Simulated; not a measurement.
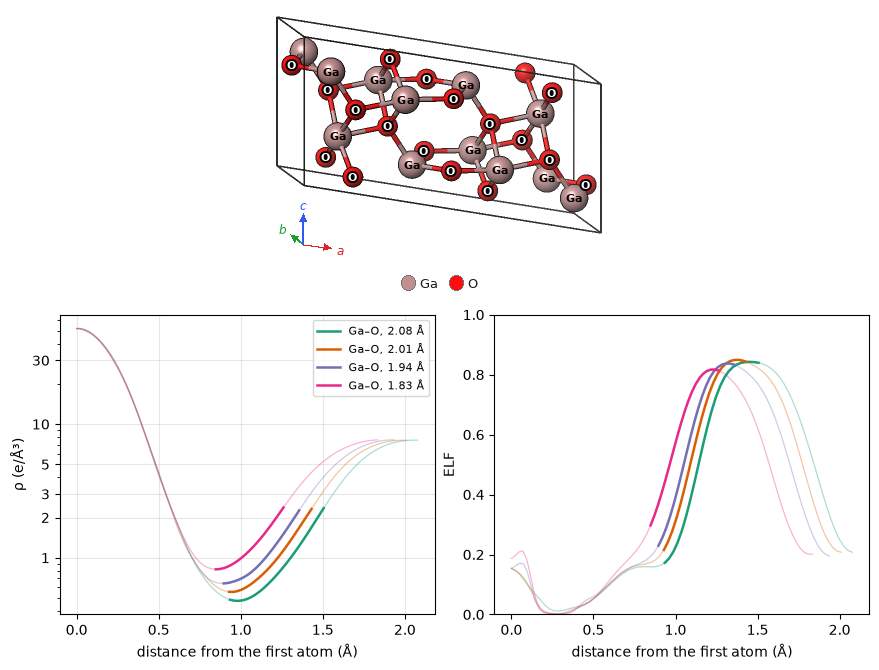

Ga2O3. Valence charge density (pseudo) and electron localisation function along straight lines between neighbouring atoms. Thin, pale parts lie inside the atomic spheres. The structure is drawn too.

Space group C2/m.

Method: DFT r2SCAN, scalar-relativistic, plane waves, PAW.

In a PAW calculation such maps are meaningful between the atoms, not at the nuclei.

Q: What can be read from the curves?

A: Ga–O (2.08 Å): the density is about 0.49 e/Å³ at the midpoint; the ELF peaks at about 0.85 in the valence shell of O, 0.6 Å from its nucleus, and is about 0.30 at the midpoint; no shared electron pair shows on this line.
Ga–O (2.01 Å): the density is about 0.58 e/Å³ at the midpoint; the ELF peaks at about 0.85 in the valence shell of O, 0.6 Å from its nucleus, and is about 0.30 at the midpoint.
Ga–O (1.94 Å): ρ at the midpoint is about 0.67 e/Å³; the ELF peaks at about 0.85 in the valence shell of O, 0.6 Å from its nucleus, and is about 0.35 at the midpoint.
Ga–O (1.83 Å): ρ at the midpoint is about 0.85 e/Å³; the ELF peaks at about 0.80 in the valence shell of O, 0.6 Å from its nucleus, and is about 0.40 at the midpoint.

Cost: the r2SCAN cell relaxation behind this (10 atoms in its input) needed 35 s of wall time on 16 threads of Arm Neoverse N1, with a peak memory of 1.5 GiB. The command was `dft run input.yaml --threads 16 --pin off --max-ram 20480MiB --backend cpu --events-out ev --progress --plain --runs-dir out`. The host was shared, and the program was a development build.
